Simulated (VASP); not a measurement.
# BN: zone-centre modes as displacements

BN, orthorhombic, space group Fmm2 (No. 42); a = 2.494 Å, b = 6.521 Å and c = 4.312 Å. The arrows show how the atoms move in three of the vibrations at the zone centre; half a period later all arrows turn round. Modes computed with LDA in VASP (12 × 12 × 12 k-points), at the computed lattice constants.

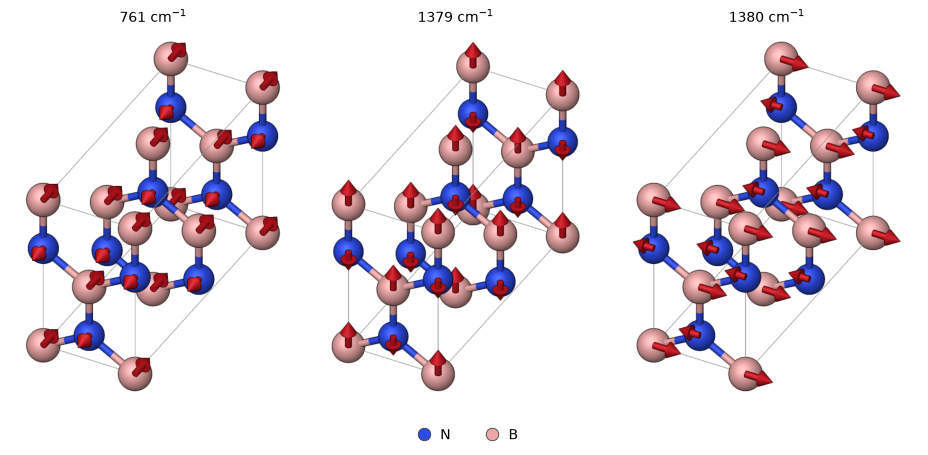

- The mode at 761 cm⁻¹: the B and N atoms move against each other, B 1.3 times as far as N, the inverse of their mass ratio. It absorbs infrared light.
- The mode at 1379 cm⁻¹: the B and N atoms move against each other, B 1.3 times as far as N, the inverse of their mass ratio. It absorbs infrared light.
- The mode at 1380 cm⁻¹: the B and N atoms move against each other, B 1.3 times as far as N, the inverse of their mass ratio. It absorbs infrared light.
- For polar vibrations these are the transverse frequencies; the longitudinal partner, which the crystal's own electric field lifts, lies higher.

BN normally takes another structure (P6₃/mmc).

Run time: 5.9 min on 2 MPI ranks of AMD EPYC 9R45 (Zen 5), shared host (VASP, DFPT phonons and dielectric response, LDA, BN, 2 atoms, k-mesh 12×12×12, cutoff 520 eV).
